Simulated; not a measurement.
# Which axis? Three views of NaVF₃

NaVF₃ (space group R3̄c, No. 167), with a = 5.647 Å and c = 13.309 Å. This is the relaxed structure, by PBEsol.

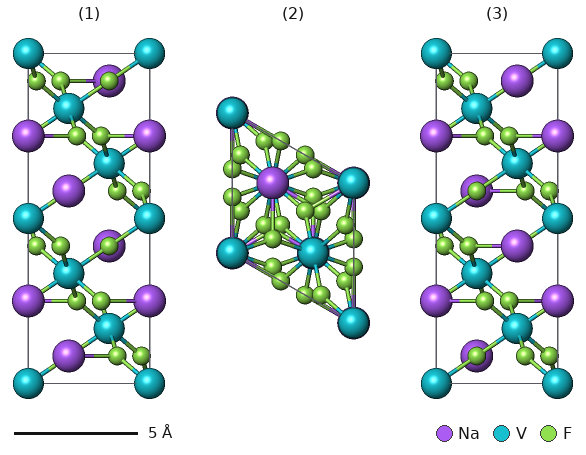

## Read from the plot

1. Which panel looks down c?

## Answers

1. Panel (2). Down c the outline of a hexagonal cell is a rhombus with angles of 60° and 120°, 5.65 Å on a side. The other two show rectangles of 4.89 by 13.31 Å, since a and b make an angle of 120° and so one of them is seen foreshortened.

Atoms that lie behind one another merge in such a view: the 50 balls drawn show at 30 places down a, 30 places down b and 28 places down c.

The run says nothing on whether this crystal structure is the stable one.

The run (cell relaxation, PBEsol, spin-polarised, NaVF3, 10 atoms, k-mesh 12×12×12, cutoff 420 eV) took 9.1 min on 4 threads of Arm Neoverse V2, shared host.
